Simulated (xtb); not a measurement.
System: CoS, space group P4/nmm (No. 129).

The given structure:
```xyz
4
Lattice="3.6234 0.0000 0.0000 0.0000 3.6234 0.0000 0.0000 0.0000 5.0129" Properties=species:S:1:pos:R:3 pbc="T T T"
Co    1.8117    1.8117    0.0000
Co    0.0000    0.0000    0.0000
S     0.0000    1.8117    1.1776
S     1.8117    0.0000    3.8353
```

Calculation (xtb 6.7.1): interatomic potential or force field; energies at scaled volumes of the given cell, shape and fractions fixed, counted from the fit's minimum, third-order Birch-Murnaghan fit.

| setting | value |
| --- | --- |
| method | GFN-FF |
| potentials | GFN FF |

What does the calculation give for the energy against volume? The volume takes the values 15.47, 15.80, 16.12, 16.45, 16.78, 17.11, 17.44 Å³/atom.

A third-order Birch–Murnaghan fit gives V0 = 16.08 Å³/atom, B0 = 67.9 GPa and B′ = 4.6. The energy is 5.35 meV/atom at volume 15.47 Å³/atom and 20.94 meV/atom at 17.44 Å³/atom; the lowest computed point is at volume 16.12 Å³/atom (0.03 meV/atom).

| volume (Å³/atom) | energy (meV/atom) |
| --- | --- |
| 15.47 | 5.35 |
| 15.80 | 1.16 |
| 16.12 | 0.03 |
| 16.45 | 1.66 |
| 16.78 | 6.06 |
| 17.11 | 12.46 |
| 17.44 | 20.94 |

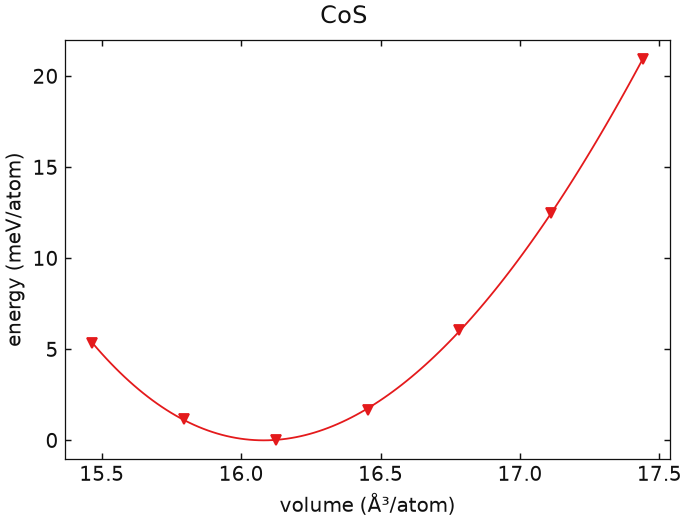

Caveats: periodic GFN-FF energy per atom depends on the supercell; shape and atomic fractions are frozen while scaling, which makes layered, chain and framework solids too stiff.

The xtb run behind this took 0.44 s (wall time) on one thread of Arm Neoverse N1. Launch command: `xtb POSCAR --gfnff --grad`. The host was shared with other jobs, which can slow a run.
